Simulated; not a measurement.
## Phonon calculation of TlBiS₂

System: TlBiS₂ (R-3m, 4 atoms in the cell).
Method: DFT, PBEsol, PAW with the program's default frozen-core files, scalar-relativistic; harmonic phonons by finite displacements, no spin polarisation.

The structure derives from an entry of the Crystallography Open Database. It belongs to a series of runs on one base structure; here: zone-centre phonons by PAW. Figures and captions count atoms from 1; the log counts them from 0 in places.

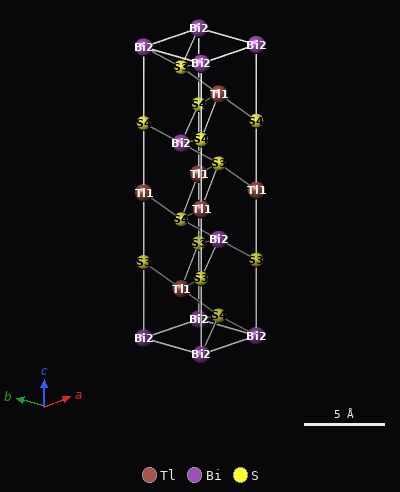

The structure as given in the input (ball-and-stick view of the cell 3 times as large as that of the calculation, set on its symmetry axes, seen at an oblique angle; atoms are numbered from 1 in the order of the input). Near neighbours in the crystal (not all of them lie inside the picture): Tl has 6 S at 3.13 Å; Bi has 6 S at 2.83 Å; S has 3 Bi at 2.83 Å and 3 Tl at 3.13 Å.

### The input
```yaml
crystal:
  lattice:
    - [2.04233008223, 1.17913982275, 7.23526110208]
    - [-2.04233008223, 1.17913982275, 7.23526110208]
    - [0.0, -2.3582796455, 7.23526110208]
  atoms:
    - { symbol: Tl, position: [0.5, 0.5, 0.5] }
    - { symbol: Bi, position: [0.0, 0.0, 0.0] }
    - { symbol: S, position: [0.261285817505, 0.261285817505, 0.261285817505] }
    - { symbol: S, position: [0.738714182495, 0.738714182495, 0.738714182495] }
kpoints:
  mp_grid: { grid: [10, 10, 10] }
scf:
  occupations: { method: fixed }
hamiltonian:
  xc: pbesol
  pseudopotentials: { kind: paw }
phonons:
  supercell: [1, 1, 1]
```

Run on 1 thread of Intel Xeon (Granite Rapids), 64 GiB of memory available, shared host.

Launch command:
```bash
dft run input.yaml --threads 1 --pin off --max-ram 3072MiB --backend cpu --events-out ev --progress --plain --runs-dir out
```

### The program's output
```
Engine: dft, x86_64-unknown-linux-gnu
Pseudopotentials: kind: paw
Pseudopotential: Tl, paw, valence charge 13, recommended cutoff 420 eV (normal), Tl.paw
Pseudopotential: Bi, paw, valence charge 15, recommended cutoff 420 eV (normal), Bi.paw
Pseudopotential: S, paw, valence charge 6, recommended cutoff 420 eV (normal), S.paw
Functional definition: PBEsol
  exchange = pbesol_x
  correlation = pbesol_c
Crystal: 4 atoms, lattice volume = 104.543 Å³
Basis set: ecut = 420 eV, 2029 PW (Γ), exchange–correlation on 108×108×108 points (8 copies of the dense FFT grid, shifted against one another)
Bands: 24, of which v1, the nominal top of the filled ones, is band 20 counted from 1 (19 counted from 0)
Symmetry: 12 space group operations
k-points: 116 of 1000
Non-local potential: Tl, projectors of the file, l = 0: 2, l = 1: 2, l = 2: 2, l = 3: 1
Non-local potential: Bi, projectors of the file, l = 0: 2, l = 1: 2, l = 2: 2, l = 3: 2
Non-local potential: S, projectors of the file, l = 0: 2, l = 1: 2, l = 2: 2
PAW form: soft (Blöchl's): semilocal exchange-correlation on the pseudo side does not see the compensation charge
PAW frozen core: Tl, regenerated for the run's functional, and the local potential with it (the file was generated under x = pbe(κ = 0.804, μ = 0.2195149727645171), c = pbe(β = 0.06672455060314922))
PAW frozen core: Bi, regenerated for the run's functional, and the local potential with it (the file was generated under x = pbe(κ = 0.804, μ = 0.2195149727645171), c = pbe(β = 0.06672455060314922))
PAW frozen core: S, regenerated for the run's functional, and the local potential with it (the file was generated under x = pbe(κ = 0.804, μ = 0.2195149727645171), c = pbe(β = 0.06672455060314922))
PAW one-centre angular grid: Tl, 590 points (default); XC on 64 Gauss nodes
PAW one-centre angular grid: Bi, 590 points (default); XC on 64 Gauss nodes
PAW one-centre angular grid: S, 110 points (default); XC on 64 Gauss nodes
Initial density: superposition of atomic densities (neutral atoms: chi_scale 0, normalization atom), corrected by the library's trained network
Initial wavefunctions: pseudopotential atomic-orbital guess
Functional: x = pbesol(κ = 0.804, μ = 0.12345679012345678), c = pbesol(β = 0.046)
SCF iter   1: F=—  HF=-25309.181739 eV  |F-HF|=—  |Δ(HF+E_count)|=         —  Δρ=4.71e-3  dr2=4.34e-2  ethr=1.77e-3  ⟨swp⟩=5.0  Hψ=11303  notcnv=0  defer=211
preconditioner: auto → Resta (q_TF=auto, 2.325 Å⁻¹)  ε∞=4.9  [insulator: Δε(μ)=0.097 eV  Ē_g=10.060 eV  n_scr=28 (ndim 8)  ℏωp=19.9 eV  f_vac=0.005  ε∞_Penn≈4.9]
SCF iter   2: F=—  HF=-25309.168626 eV  |F-HF|=—  |Δ(HF+E_count)|=   1.31e-2  Δρ=1.47e-3  dr2=3.54e-3  ethr=1.09e-4  ⟨swp⟩=2.3  Hψ=4678  notcnv=0  defer=226
SCF iter   3: F=—  HF=-25309.167702 eV  |F-HF|=—  |Δ(HF+E_count)|=   9.25e-4  Δρ=4.56e-4  dr2=2.53e-4  ethr=8.84e-6  ⟨swp⟩=3.0  Hψ=5321  notcnv=0  defer=226
SCF iter   4: F=—  HF=-25309.167703 eV  |F-HF|=—  |Δ(HF+E_count)|=   1.14e-6  Δρ=1.55e-4  dr2=2.80e-5  ethr=6.32e-7  ⟨swp⟩=2.0  Hψ=3937  notcnv=0  defer=144
SCF iter   5: F=—  HF=-25309.167710 eV  |F-HF|=—  |Δ(HF+E_count)|=   7.23e-6  Δρ=2.54e-5  dr2=8.11e-7  ethr=6.99e-8  ⟨swp⟩=2.0  Hψ=3601  notcnv=0  defer=33
SCF iter   6: F=—  HF=-25309.167694 eV  |F-HF|=—  |Δ(HF+E_count)|=   1.59e-5  Δρ=6.20e-6  dr2=4.11e-8  ethr=2.03e-9  ⟨swp⟩=2.2  Hψ=4426  notcnv=0  defer=17
SCF iter   7: F=—  HF=-25309.167694 eV  |F-HF|=—  |Δ(HF+E_count)|=   3.91e-8  Δρ=1.57e-6  dr2=2.35e-9  ethr=1.03e-10  ⟨swp⟩=2.0  Hψ=4390  notcnv=0  defer=17
SCF iter   8: F=—  HF=-25309.167694 eV  |F-HF|=—  |Δ(HF+E_count)|=   3.62e-9  Δρ=2.64e-7  dr2=1.13e-10  ethr=5.89e-12  ⟨swp⟩=2.0  Hψ=4463  notcnv=0  defer=17
SCF iter   9: F=-25309.167694 eV  HF=-25309.167694 eV  |F-HF|=7.28e-12  |Δ(HF+E_count)|=  1.02e-10  Δρ=6.48e-8  dr2=6.63e-12  ethr=1.00e-12  ⟨swp⟩=7.3  Hψ=14427  notcnv=0
SCF 1 converged in 9 iterations: F = -25309.167694 eV  dr2 = 6.63e-12
  greatest PAW one-centre occupation: 0.990 electrons in one spin orbital (limit 2), on the Bi atom at site 1 (counted from 0), in its partial waves of l = 2
Symmetry: 2 space group operations
k-points: 282 of 1000 (time reversal used)
Initial density: handed on by an earlier stage of this run
Initial wavefunctions: those handed on with the density
iter 1 solved again at ethr=3.06e-8 eV; its pass at ethr=3.10e-3 eV (dr2=1.22e-5 eV) is discarded
SCF iter   1: F=—  HF=-25309.167702 eV  |F-HF|=—  |Δ(HF+E_count)|=         —  Δρ=6.15e-5  dr2=1.18e-5  ethr=3.06e-8  ⟨swp⟩=3.1  Hψ=36966  notcnv=0  defer=531
preconditioner: auto → Resta (q_TF=auto, 2.325 Å⁻¹)  ε∞=4.9  [insulator: Δε(μ)=0.158 eV  Ē_g=10.085 eV  n_scr=28 (ndim 8)  ℏωp=19.9 eV  f_vac=0.004  ε∞_Penn≈4.9]
SCF iter   2: F=—  HF=-25309.167695 eV  |F-HF|=—  |Δ(HF+E_count)|=   7.00e-6  Δρ=3.86e-5  dr2=1.83e-6  ethr=2.96e-8  ⟨swp⟩=1.9  Hψ=7418  notcnv=0  defer=504
SCF iter   3: F=—  HF=-25309.167682 eV  |F-HF|=—  |Δ(HF+E_count)|=   1.25e-5  Δρ=1.48e-5  dr2=6.38e-7  ethr=4.58e-9  ⟨swp⟩=2.3  Hψ=9232  notcnv=0  defer=430
SCF iter   4: F=—  HF=-25309.167682 eV  |F-HF|=—  |Δ(HF+E_count)|=   7.32e-8  Δρ=3.88e-6  dr2=1.56e-8  ethr=1.59e-9  ⟨swp⟩=2.1  Hψ=8375  notcnv=0  defer=425
SCF iter   5: F=—  HF=-25309.167682 eV  |F-HF|=—  |Δ(HF+E_count)|=   6.85e-9  Δρ=9.49e-7  dr2=1.09e-9  ethr=3.89e-11  ⟨swp⟩=2.1  Hψ=12298  notcnv=0  defer=425
SCF iter   6: F=—  HF=-25309.167682 eV  |F-HF|=—  |Δ(HF+E_count)|=  4.29e-10  Δρ=2.35e-7  dr2=7.50e-11  ethr=2.73e-12  ⟨swp⟩=2.0  Hψ=12238  notcnv=0  defer=425
SCF iter   7: F=-25309.167682 eV  HF=-25309.167682 eV  |F-HF|=3.64e-12  |Δ(HF+E_count)|=  4.73e-11  Δρ=6.16e-8  dr2=5.90e-12  ethr=1.00e-12  ⟨swp⟩=5.1  Hψ=34902  notcnv=0
SCF 2 converged in 7 iterations: F = -25309.167682 eV  dr2 = 5.90e-12
iter 1 solved again at ethr=1.70e-7 eV; its pass at ethr=3.10e-3 eV (dr2=6.82e-5 eV) is discarded
SCF iter   1: F=—  HF=-25309.167706 eV  |F-HF|=—  |Δ(HF+E_count)|=         —  Δρ=5.47e-5  dr2=6.48e-6  ethr=1.70e-7  ⟨swp⟩=3.0  Hψ=30811  notcnv=0  defer=412
SCF iter   2: F=—  HF=-25309.167703 eV  |F-HF|=—  |Δ(HF+E_count)|=   2.61e-6  Δρ=1.90e-5  dr2=4.11e-7  ethr=1.62e-8  ⟨swp⟩=2.0  Hψ=10299  notcnv=0  defer=282
SCF iter   3: F=—  HF=-25309.167690 eV  |F-HF|=—  |Δ(HF+E_count)|=   1.29e-5  Δρ=6.94e-6  dr2=4.29e-8  ethr=1.03e-9  ⟨swp⟩=2.0  Hψ=10390  notcnv=0  defer=189
SCF iter   4: F=—  HF=-25309.167690 eV  |F-HF|=—  |Δ(HF+E_count)|=   2.26e-9  Δρ=2.40e-6  dr2=3.21e-9  ethr=1.07e-10  ⟨swp⟩=2.0  Hψ=10274  notcnv=0  defer=189
SCF iter   5: F=—  HF=-25309.167690 eV  |F-HF|=—  |Δ(HF+E_count)|=   1.01e-9  Δρ=2.93e-7  dr2=7.63e-11  ethr=8.02e-12  ⟨swp⟩=2.9  Hψ=11084  notcnv=0  defer=189
SCF iter   6: F=—  HF=-25309.167690 eV  |F-HF|=—  |Δ(HF+E_count)|=  4.00e-11  Δρ=7.56e-8  dr2=7.37e-12  ethr=1.00e-12  ⟨swp⟩=6.0  Hψ=34203  notcnv=0
SCF iter   7: F=-25309.167690 eV  HF=-25309.167690 eV  |F-HF|=7.28e-12  |Δ(HF+E_count)|=  7.28e-12  Δρ=1.87e-8  dr2=6.80e-13  ethr=1.00e-12  ⟨swp⟩=5.6  Hψ=29355  notcnv=0
SCF 3 converged in 7 iterations: F = -25309.167690 eV  dr2 = 6.80e-13
iter 1 solved again at ethr=8.66e-9 eV; its pass at ethr=3.10e-3 eV (dr2=3.47e-6 eV) is discarded
SCF iter   1: F=—  HF=-25309.167688 eV  |F-HF|=—  |Δ(HF+E_count)|=         —  Δρ=5.22e-5  dr2=3.45e-6  ethr=8.66e-9  ⟨swp⟩=3.0  Hψ=30725  notcnv=0  defer=403
preconditioner: auto → Resta (q_TF=auto, 2.325 Å⁻¹)  ε∞=4.9  [insulator: Δε(μ)=0.159 eV  Ē_g=10.086 eV  n_scr=28 (ndim 8)  ℏωp=19.9 eV  f_vac=0.004  ε∞_Penn≈4.9]
SCF iter   2: F=—  HF=-25309.167682 eV  |F-HF|=—  |Δ(HF+E_count)|=   5.79e-6  Δρ=2.93e-5  dr2=8.85e-7  ethr=8.63e-9  ⟨swp⟩=1.5  Hψ=6985  notcnv=0  defer=402
SCF iter   3: F=—  HF=-25309.167682 eV  |F-HF|=—  |Δ(HF+E_count)|=   1.20e-7  Δρ=9.50e-6  dr2=2.56e-7  ethr=2.21e-9  ⟨swp⟩=2.3  Hψ=9202  notcnv=0  defer=402
SCF iter   4: F=—  HF=-25309.167682 eV  |F-HF|=—  |Δ(HF+E_count)|=   3.45e-8  Δρ=2.18e-6  dr2=4.82e-9  ethr=6.40e-10  ⟨swp⟩=2.0  Hψ=7807  notcnv=0  defer=402
SCF iter   5: F=—  HF=-25309.167682 eV  |F-HF|=—  |Δ(HF+E_count)|=   1.52e-9  Δρ=6.24e-7  dr2=4.19e-10  ethr=1.21e-11  ⟨swp⟩=2.4  Hψ=10459  notcnv=0  defer=402
SCF iter   6: F=—  HF=-25309.167682 eV  |F-HF|=—  |Δ(HF+E_count)|=  2.40e-10  Δρ=1.56e-7  dr2=3.44e-11  ethr=1.05e-12  ⟨swp⟩=2.5  Hψ=10253  notcnv=0  defer=402
SCF iter   7: F=-25309.167682 eV  HF=-25309.167682 eV  |F-HF|=1.46e-11  |Δ(HF+E_count)|=    0.00e0  Δρ=4.33e-8  dr2=2.49e-12  ethr=1.00e-12  ⟨swp⟩=6.1  Hψ=33498  notcnv=0
SCF 4 converged in 7 iterations: F = -25309.167682 eV  dr2 = 2.49e-12
iter 1 solved again at ethr=1.00e-12 eV; its pass at ethr=3.10e-3 eV (dr2=1.89e-10 eV) is discarded
SCF iter   1: F=—  HF=-25309.167689 eV  |F-HF|=—  |Δ(HF+E_count)|=         —  Δρ=4.06e-7  dr2=1.29e-10  ethr=1.00e-12  ⟨swp⟩=3.0  Hψ=32336  notcnv=0  defer=282
preconditioner: auto → Resta (q_TF=auto, 2.325 Å⁻¹)  ε∞=4.9  [insulator: Δε(μ)=0.157 eV  Ē_g=10.084 eV  n_scr=28 (ndim 8)  ℏωp=19.9 eV  f_vac=0.004  ε∞_Penn≈4.9]
SCF iter   2: F=—  HF=-25309.167684 eV  |F-HF|=—  |Δ(HF+E_count)|=   4.44e-6  Δρ=2.79e-7  dr2=5.25e-11  ethr=1.00e-12  ⟨swp⟩=2.0  Hψ=12144  notcnv=0  defer=282
SCF iter   3: F=—  HF=-25309.167684 eV  |F-HF|=—  |Δ(HF+E_count)|=  3.64e-12  Δρ=1.45e-7  dr2=1.60e-11  ethr=1.00e-12  ⟨swp⟩=1.0  Hψ=6768  notcnv=0  defer=282
SCF iter   4: F=-25309.167684 eV  HF=-25309.167684 eV  |F-HF|=3.64e-12  |Δ(HF+E_count)|=  7.28e-12  Δρ=4.58e-8  dr2=1.85e-12  ethr=1.00e-12  ⟨swp⟩=5.6  Hψ=29798  notcnv=0
SCF 5 converged in 4 iterations: F = -25309.167684 eV  dr2 = 1.85e-12
SCF converged after 9 iterations
Free energy (F): -25309.167694 eV
Harris-Foulkes:  -25309.167694 eV  (|F-HF|=7.28e-12)
Internal energy: -25309.167694 eV  (E = F + TS)
E sigma→0 (E₀):  -25309.167694 eV
Fermi energy:    8.233734 eV
--- Per-component energies (eV) ---
  E_band       = -124.442232
  E_kinetic    = 845.574188
  E_local      = -2780.352870  (includes V_loc(G=0)·N_el)
  E_nonlocal   = 941.852121
  E_hartree    = 949.027185
  E_xc         = -572.342946
  E_vxc        = -461.930797  (∫ρ·V_xc dr)
  E_paw        = -21692.958595  (= ΣΔE_a)
  E_vpaw       = -567.638802  (= ΣTr[D̂ρ^β])
  E_aug_tail   = -0.000423  (compensation charges beyond the density's cutoff)
  E_ewald      = -3000.218270
  E_core_change = 0.251916  (= ΣΔE_core)
  E_smearing   = -0.000000  (= −TS)
  E_closure    = -0.000000  (closes the sum)
  Σ components = -25309.167694   (vs F -25309.167694, Δ=0.00e0)
--- Forces (eV/Å), atoms counted from 1 ---
  atom   1  Tl     0.00000000    -0.00000000     0.00000000
  atom   2  Bi     0.00000000    -0.00000000     0.00000000
  atom   3  S      0.00000000     0.00000000    -0.00066511
  atom   4  S     -0.00000000     0.00000000     0.00066511
  max |Σ_I F_I| component: 3.25e-19 eV/Å
--- Band table (eV; the first three rows and the last of 116) ---
  k-point 0: bands = ["-14.9226", "-14.9195", "-14.9195", "-14.9031", "-14.9031", "-6.1513", "-4.2579", "-2.5828", "-2.5828", "-2.5479", "-2.4852", "-2.4852", "-1.0538", "2.7249", "5.8002", "5.8662", "5.8662", "6.4588", "6.4588", "8.2337", "8.3915", "9.9746", "9.9746", "13.7097"]
  k-point 1: bands = ["-14.9223", "-14.9198", "-14.9169", "-14.9045", "-14.9029", "-6.0571", "-4.2304", "-2.5809", "-2.5708", "-2.5388", "-2.4875", "-2.4783", "-1.0758", "2.5368", "5.5471", "5.6904", "5.8775", "6.2881", "6.4396", "7.7327", "8.9684", "10.1877", "10.6000", "13.0820"]
  k-point 2: bands = ["-14.9278", "-14.9156", "-14.9120", "-14.9068", "-14.9008", "-5.7813", "-4.1572", "-2.5863", "-2.5403", "-2.5134", "-2.4924", "-2.4633", "-1.2033", "2.2770", "4.4702", "5.3226", "5.7432", "6.3501", "6.8482", "7.0979", "9.8147", "10.6691", "10.6881", "12.3794"]
  k-point 115: bands = ["-14.9226", "-14.9195", "-14.9195", "-14.9031", "-14.9031", "-6.0803", "-4.4765", "-2.5830", "-2.5830", "-2.5482", "-2.4852", "-2.4852", "-0.5767", "2.0867", "5.9269", "5.9269", "6.3489", "6.3489", "6.4065", "7.4560", "9.4189", "10.2721", "10.2721", "11.9236"]
--- Phonons: 4 displaced members + reference (amplitude 0.0025 Å, Σ member SCF iterations 25) ---
  symmetry images taken by strict's conditions (phonons.symmetry_images: auto; settled by no image being taken that strict refuses)
  ASR residual: 1.047e-4 → 0.000e0 eV/Å²; symmetrization residual: 1.207e-4 eV/Å²
  largest component of a force at the reference: 6.7e-4 eV/Å
  ASR residual per site (eV/Å²): 7.40e-5 1.05e-4 9.30e-5 9.30e-5
  Γ frequencies (cm⁻¹): 0.00 0.00 0.00 43.53 43.53 58.54 95.49 95.49 168.27 210.23 210.23 236.61
  density of states and harmonic sums: on the 18×18×18 q-mesh, interpolated from the force constants of a 1×1×1 supercell (no non-analytic term)
  largest difference from the sums on the solved wave vectors: F 7.03e-1 eV, S 9.61e-4 and C_V 2.58e-4 eV/K
  zero-point energy: 0.081338 eV/cell   skipped modes (ω ≤ 0): 3   left out of the sums: 4.29e-5 of the cell's modes: C_V's classical limit lies that fraction below 3 k_B per atom; for a crystal, a wire or a layer, F and S can be off by more, and a phonons.interpolated_qmesh denser along its periods is the remedy for the sampling
```

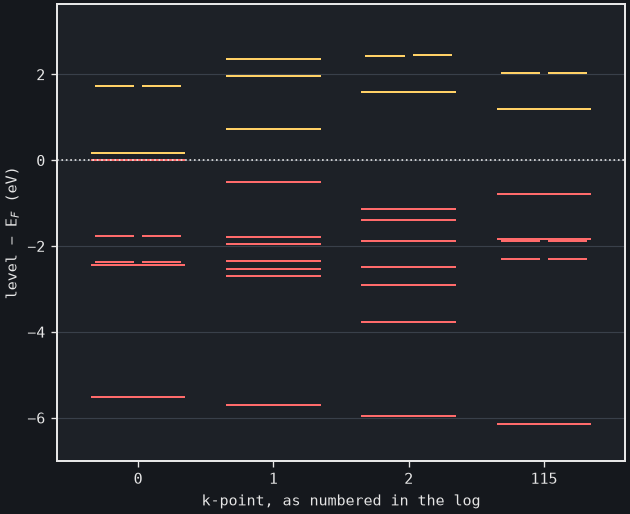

Kohn–Sham levels near the Fermi level (dotted) at the few k-points that the log prints; levels within 0.02 eV of each other stand side by side. Among these points the highest filled and lowest empty levels are 0.16 eV apart, which is the gap on the mesh.

### Summary

- outcome: converged
- space group (tolerance 0.01 Å): R-3m (166)
- electrons treated: 40
- free energy: −25309.1677 eV
- Fermi energy: 8.234 eV
- gap on the k-point mesh: 0.16 eV
- largest force (length of the vector): 0.001 eV/Å
- wall time: 1.9 min
- peak memory: 0.95 GiB

Spin–orbit coupling is left out, which matters for Bi and Tl.
